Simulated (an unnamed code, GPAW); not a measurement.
# Energy-loss spectra of MgBr2 (model structure) at finite momentum

What would EELS show for MgBr2 (model structure) at finite q? The cell was made here by substitution or stacking, whether or not such a phase is known. The cell is first relaxed with the unnamed code.

Main program and level: GPAW 26.7.0; DFT, RPBE, plane-wave PAW (GPAW data sets), scalar-relativistic, RPA, finite momentum transfer.

**1. Starting point**

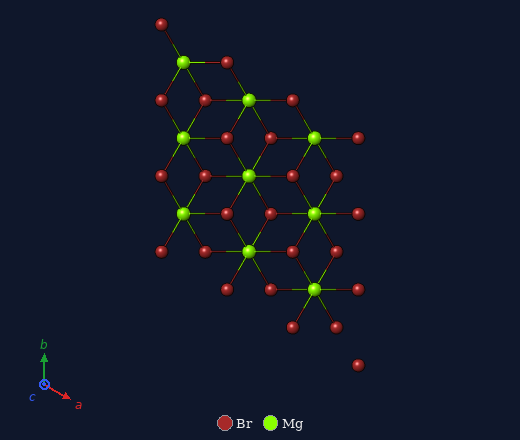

The starting structure, seen from above (bromine red, magnesium green). 3×3×1 cells are drawn. Bonds to atoms that aren't drawn are left out. Some periodic images of atoms are drawn too.

The cell holds 3 atoms: 2 Br and 1 Mg. Cell: a = 3.802 Å, b = 3.802 Å, c = 30.118 Å, α = 90.0°, β = 90.0°, γ = 120.0°. All I replaced by Br in a single layer of MgI2. Vacuum lies along c. The height across the vacuum is the one that the program set for its solve, not the one typed.

**2. Relaxation**

The structure was built or cut out here, so it is relaxed before any spectrum is computed.

This step: DFT, RPBE, plane-wave PAW, default files, scalar-relativistic, relaxation (unnamed code).

The input, input.yaml:

```yaml
crystal:
  lattice:
    - [3.80208115, 0.0, 0.0]
    - [-1.90104057, 3.29269886, 0.0]
    - [0.0, 0.0, 19.44]
  atoms:
    - { symbol: Br, position: [0.0, 0.0, 0.58125559] }
    - { symbol: Br, position: [0.66666667, 0.33333333, 0.41874441] }
    - { symbol: Mg, position: [0.33333333, 0.66666667, 0.5] }
  periodic: [true, true, false]
kpoints:
  mp_grid: { grid: [7, 7, 1] }
scf:
  occupations: { method: fermi_dirac, width: 0.05 }
hamiltonian:
  xc: rpbe
output:
  forces: true
  stress: true
relax:
  f_tol: 0.02
  max_steps: 50
  cell: {}
```

Command:

```bash
dft run input.yaml --threads 1 --pin off --max-ram 4096MiB --backend cpu --events-out ev --progress --plain --runs-dir out
```

Numbers of over 12 decimals in the logs are rounded to 6 here.

Output:

```text
[...]
F+E_penalty+E_count = -7510.09930646 eV   max|allowed force component| = 1.712e-3 eV/Å   (the final SCF, on the basis selected at the relaxed cell)
  cell:  # Å, volume = 407.0255 Å³
    - [3.950293, -2.999281836929422e-9, 0]
    - [-1.975146, 3.421054, 0]
    - [0, 0, 30.118435]
  atoms:
    - { symbol: Br, position: [-1.5316744022828695e-18, -7.658372006378696e-19, 0.372910] }
    - { symbol: Br, position: [0.666667, 0.333333, 0.272542] }
    - { symbol: Mg, position: [0.333333, 0.666667, 0.322726] }
[key lines of the parts left out:]
SCF converged after 6 iterations
Free energy (F): -7510.099306 eV
Fermi energy:    -5.001225 eV
P = ½ c Tr σ = 0.0122 N/m
```

Elapsed: 15 s, on 1 thread of Arm Neoverse V1, shared host; peak memory 0.45 GiB.

With the open boundary the program solves in a cell lengthened to 30.1 Å along the normal; volumes below are of that cell.

Step by step:

```tsv
step	energy less that of the first step (eV)	largest force component (eV/Å)	volume (Å³)
1	0.0000	0.0995	377.06
2	-0.0386	0.2208	395.74
3	-0.0532	0.0385	404.21
4	-0.0539	0.0018	407.03
5*	-0.0541	0.0017	407.03
```

Relaxation steps marked * repeat the geometry before them on a plane-wave basis chosen anew for their cell, so energy and pressure can jump there.

Forces are held to the 12 operations that the run works with; a distortion that breaks them can't arise in this run.

```tsv
cell as run	before	after	change
a (Å)	3.802	3.950	+3.9 %
b (Å)	3.802	3.950	+3.9 %
```

The atoms that moved most (Å, along periodic axes as changes of fractional coordinates times the final cell, across vacuum about the mean position):

```tsv
atom	dx	dy	dz	length
Br2	0.000	0.000	0.068	0.068
Br1	0.000	0.000	-0.068	0.068
```

Final coordinates:

```xyz
3
Lattice="3.9503 0.0000 0.0000 -1.9751 3.4211 0.0000 0.0000 0.0000 30.1184" Properties=species:S:1:pos:R:3
Br    0.0000    0.0000   11.2315
Br    1.9751    1.1404    8.2085
Mg    0.0000    2.2807    9.7200
```

The relaxation ends with a largest force component of 0.0017 eV/Å.

**3. Ground state**

The self-consistent density comes first; it also tells whether there is a gap, which decides the occupations and the need for a Drude term.

This step: DFT, RPBE, plane-wave PAW (GPAW data sets), scalar-relativistic, ground state (GPAW 26.7.0).

The cell differs from the one that the last finished run ended in (c 30.118 → 19.440 Å).

The input, gs.py:

```python
from ase import Atoms
from ase.dft.bandgap import bandgap
from gpaw import GPAW, PW, FermiDirac

atoms = Atoms(['Br', 'Br', 'Mg'],
              cell=[[3.95029276, 0.00000000, 0.00000000],
                    [-1.97514638, 3.42105388, 0.00000000],
                    [0.00000000, 0.00000000, 19.44000000]],
              scaled_positions=[[1.00000000, 1.00000000, 0.57775047],
                                [0.66666667, 0.33333333, 0.42224953],
                                [0.33333333, 0.66666667, 0.50000000]],
              pbc=[True, True, False])
atoms.calc = GPAW(mode=PW(400), xc='RPBE', kpts={'size': (7, 7, 1), 'gamma': True},
                  occupations=FermiDirac(0.05), maxiter=150, txt='gs.txt')
print('energy (eV)', atoms.get_potential_energy())
print('Fermi level (eV)', atoms.calc.get_fermi_level())
print('valence electrons', atoms.calc.get_number_of_electrons())
print('gap (eV)', bandgap(atoms.calc, output=None)[0])
print('direct gap (eV)', bandgap(atoms.calc, direct=True, output=None)[0])
atoms.calc.write('gs.gpw')
```

Command:

```bash
OMP_NUM_THREADS=1 python gs.py
```

Output:

```text
__  _  _
 | _ |_)|_||  |
 |__||  | ||/\| - 26.7.0

Versions:
  Python: 3.12.14
  ASE:    3.29.0
  Numpy:  2.5.5
  Scipy:  1.18.1
  Libxc:  7.0.0

Input parameters:
  mode=PW(ecut=400.0),
  kpts=MonkhorstPack(size=(7, 7, 1), gamma=True),
  maxiter=150,
  occupations=Occupations(name='fermi-dirac', width=0.05, fixmagmom=False),
  xc=XC(name='RPBE')

Diagonalizing LCAO Hamiltonian
Converting LCAO to pw mode

[...]
|          5 |       -17.643 |     2.000 |
[...]
|         14 |         2.249 |     0.000 |
|         15 |         2.261 |     0.000 |

Gap: 4.790 eV
Transition (v -> c):
  (s=0, k=0, n=11, [0.00, 0.00, 0.00]) -> (s=0, k=0, n=12, [0.00, 0.00, 0.00])
No difference between direct/indirect transitions
vacuum-level: 2.588  # V

--- standard output ---
energy (eV) -8.718386
Fermi level (eV) -2.391150
valence electrons 24.0
gap (eV) 4.789791
direct gap (eV) 4.789791
[key lines of the parts left out:]
Converged in 17 steps
Free energy:      -8.718386
dipole moment: (-8.102709, -13.465785, -0.000029)  # |e|*Ang
```

This step gave:

```
energy                 : -8.718 eV
Fermi energy           : -2.391 eV
gap on the k-mesh      : 4.790 eV
direct gap on the mesh : 4.790 eV
electrons              : 24
```

There is a gap, 4.79 eV on this mesh (points off the mesh can give less).

**4. Bands for the response**

The response needs many more empty bands than the density does.

This step: DFT, RPBE, plane-wave PAW (GPAW data sets), scalar-relativistic, bands at fixed density (GPAW 26.7.0).

The input, nscf.py:

```python
from ase.dft.bandgap import bandgap
from gpaw import GPAW, FermiDirac

calc = GPAW('gs.gpw').fixed_density(kpts={'size': (18, 18, 1), 'gamma': True}, nbands=59, convergence={'bands': 53},
                                    occupations=FermiDirac(0.001), txt='nscf.txt')
print('gap (eV)', bandgap(calc, output=None)[0])
print('direct gap (eV)', bandgap(calc, direct=True, output=None)[0])
print('top band over the Fermi level (eV)', min(calc.get_eigenvalues(kpt=k)[52] for k in range(len(calc.get_ibz_k_points()))) - calc.get_fermi_level())
calc.write('full.gpw', mode='all')
```

Command:

```bash
OMP_NUM_THREADS=1 python nscf.py
```

Output:

```text
Diagonalizing LCAO Hamiltonian
Converting LCAO to pw mode
convergence criteria:
- Maximum integral of absolute [eigenst]ate change: 4e-08 eV^2 / valence electron
maximum number of iterations: 150

SCF iterations
|iter     |      energy | eigst |  dens |
|iter:   1||             | +3.58 |       |
|iter:   2||             | +2.41 |       |
|iter:   3||             | +1.78 |       |
[...]
|iter:  14||             | -6.44 |       |
|iter:  15||             | -7.12 |       |
|iter:  16||             | -7.80c|       |
SCF steps: 16
  __  _  _
 | _ |_)|_||  |
 |__||  | ||/\| - 26.7.0

Versions:
  Python: 3.12.14
  ASE:    3.29.0
  Numpy:  2.5.5
  Scipy:  1.18.1
  Libxc:  7.0.0

Input parameters:
  mode=PW(ecut=400.0),
  convergence={'bands': 53},
  gpts=array([20, 20, 90]),
  kpts=MonkhorstPack(size=(18, 18, 1), gamma=True),
  maxiter=150,
  nbands=59,
  occupations=Occupations(name='fermi-dirac', width=0.001, fixmagmom=False),
  parallel={},
  xc=XC(name='RPBE')

--- standard output ---
gap (eV) 4.789791
direct gap (eV) 4.789791
top band over the Fermi level (eV) 17.732723
```

**5. Loss at finite momentum**

At finite momentum transfer the loss function −Im 1/ε shows plasmons and single-particle transitions.

This step: DFT, RPBE, plane-wave PAW (GPAW data sets), scalar-relativistic, RPA, finite momentum transfer (GPAW 26.7.0).

The input, eels.py:

```python
import numpy as np
from gpaw.response.df import DielectricFunction

df = DielectricFunction('full.gpw', frequencies={'type': 'nonlinear', 'domega0': 0.03, 'omega2': 8},
                        ecut=50,
                        eta=0.1,
                        nbands=53,
                        truncation='2D',
                        txt='df.txt')
for i, q_c in enumerate([[0.0000000000, 0.0555555556, 0.0000000000], [0.0000000000, 0.1666666667, 0.0000000000], [0.0000000000, 0.3333333333, 0.0000000000], [0.0000000000, 0.5000000000, 0.0000000000], [0.0000000000, 0.7777777778, 0.0000000000], [0.0000000000, 1.0000000000, 0.0000000000]]):
    df.get_eels_spectrum(xc='RPA', q_c=np.array(q_c), filename=f'eels_{i}.csv')
```

Command:

```bash
OMP_NUM_THREADS=1 python eels.py
```

Output:

```text
Using integrator: PointIntegrator
NonLinearFrequencyDescriptor(from 0.000 to 97.120 eV, 538 points)
Nonperiodic BCs:  [False False  True]
Using integrator: PointIntegrator
NonLinearFrequencyDescriptor(from 0.000 to 97.120 eV, 538 points)
Nonperiodic BCs:  [False False  True]

Calculating chi0 body with:
    Ground state adapter containing:
    Number of spins: 1
    Number of kpoints: 324
    Number of irreducible kpoints: 91
    Number of completely occupied states: 12
    Number of partially occupied states: 12

    Linear response parametrization:
    q_c: [0.0, 0.0555555556, 0.0]
    Number of frequency points: 538
    Planewave cutoff: 50.0
    Number of bands: 53
    Number of planewaves: 202
    Broadening (eta): 0.1

Integrating chi0 body.

Symmetries of q_c:
    Direct symmetries (Uq -> q): 2
    Indirect symmetries (TUq -> q): 0
In total 2 allowed symmetries.

171 groups of equivalent kpoints. 47.222222% reduction.

Integral kind: spectral function
```

Numbers from this step:

```
centre of weight of the strongest loss peak in the window : 11.48 eV
```

The loss function −Im 1/ε(q,E) has structure finer than the step of the table below, so its rows give means over 2 eV, whole bins alone (the curve runs from 0 to 17.7 eV). Peaks (eV: height): q = 0.10 Å⁻¹ 10.7: 1.04, 13.6: 0.798; q = 0.31 Å⁻¹ 12.2: 0.537, 14.0: 0.655; q = 0.61 Å⁻¹ 8.7: 0.168, 12.3: 0.296, 14.3: 0.393; q = 0.92 Å⁻¹ 12.5: 0.224, 14.5: 0.230; q = 1.43 Å⁻¹ 12.2: 0.142, 13.7: 0.127, 16.0: 0.127.

The momentum lies along (0.00, 1.00, 0.00); shown as far as the bands summed reach, 18 eV; for a sheet the height is as the program scales it. Table of loss function −Im 1/ε(q,E) by energy loss; means over each step:

```tsv
energy loss (eV)	q = 0.10 Å⁻¹	q = 0.31 Å⁻¹	q = 0.61 Å⁻¹	q = 0.92 Å⁻¹	q = 1.43 Å⁻¹
2	0.00205	9.5e-4	5.4e-4	3.7e-4	2.5e-4
4	0.0173	0.00367	0.00157	0.00107	7.8e-4
6	0.155	0.0555	0.0295	0.0162	0.0105
8	0.516	0.201	0.0998	0.0590	0.0346
10	0.697	0.279	0.143	0.100	0.0720
12	0.742	0.450	0.248	0.180	0.124
14	0.586	0.544	0.333	0.202	0.112
16	0.329	0.394	0.310	0.202	0.119
```

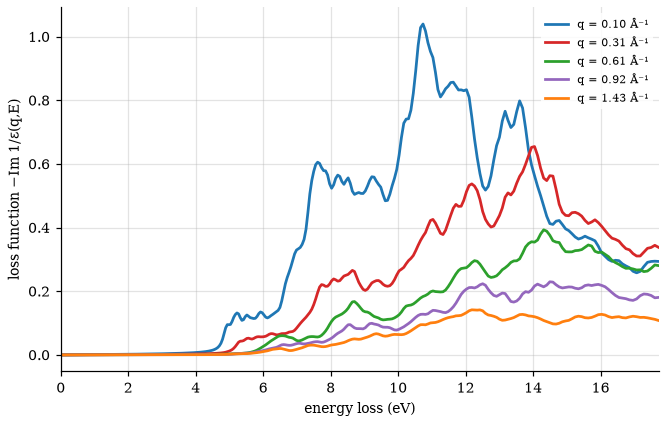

Loss function −Im 1/ε(q,E) against energy loss.

**6. A changed input**

In this try the input is made faulty on purpose, to show what that does.

The input, eels.py:

```python
import numpy as np
from gpaw.response.df import DielectricFunction

df = DielectricFunction('full.gpw', frequencies={'type': 'nonlinear', 'domega0': 0.03, 'omega2': 8},
                        ecut=50,
                        eta=0.1,
                        nbands=53,
                        truncation='2D',
                        txt='df.txt')
for i, q_c in enumerate([[0.0137000000, 0.0000000000, 0.0000000000]]):
    df.get_eels_spectrum(xc='RPA', q_c=np.array(q_c), filename=f'eels_{i}.csv')
```

Command:

```bash
OMP_NUM_THREADS=1 python eels.py
```

Output:

```text
Using integrator: PointIntegrator
NonLinearFrequencyDescriptor(from 0.000 to 97.120 eV, 538 points)
Nonperiodic BCs:  [False False  True]
Using integrator: PointIntegrator
NonLinearFrequencyDescriptor(from 0.000 to 97.120 eV, 538 points)
Nonperiodic BCs:  [False False  True]

Calculating chi0 body with:
    Ground state adapter containing:
    Number of spins: 1
    Number of kpoints: 324
    Number of irreducible kpoints: 91
    Number of completely occupied states: 12
    Number of partially occupied states: 12

    Linear response parametrization:
    q_c: [0.0137, 0.0, 0.0]
    Number of frequency points: 538
    Planewave cutoff: 50.0
    Number of bands: 53
    Number of planewaves: 203
    Broadening (eta): 0.1

Integrating chi0 body.

Symmetries of q_c:
    Direct symmetries (Uq -> q): 1
    Indirect symmetries (TUq -> q): 0
In total 1 allowed symmetries.

  ( 1  0  0)
  ( 0  1  0)
  ( 0  0  1)

324 groups of equivalent kpoints. 0.0% reduction.

Integral kind: spectral function

--- standard output ---
[traceback left out]
ValueError: Requested k-point is not on the grid. Please check that your q-points of interest are commensurate with the k-point grid.
```

The input was rejected at the start.

The program's message: “ValueError: Requested k-point is not on the grid. Please check that your q-points of interest are commensurate with the k-point grid.”

The fault put into the input: a momentum transfer that is no difference of mesh points.

The cure is to go back to the base run's input.

**7. What came out**

```yaml
centre_of_weight_of_the_strongest_loss_peak_in_the_window: 11.5 eV
```

**Reading.** At q = 0.10 Å⁻¹ the loss function has distinct maxima near 10.7 eV, 11.6 eV, 13.2 eV and 13.6 eV. Heights and fine structure depend on the k-mesh and the broadening typed. The window ends at 18 eV, and stronger loss can lie above it. Excitons are missing, and the RPBE gap sets the onset of loss too low as a rule.

[Machine, clock and banner lines and Python warnings are left out of the logs.]

[Logs are printed without paths, hosts, clocks, repeated set-up lines and the standing remarks that a program may print on its own settings, such as how far it seeks lower states.]

[Hosts, paths, dates, database ids (printed as entryN), source tags and the programs' standing remarks are cut or masked in the printed files.]
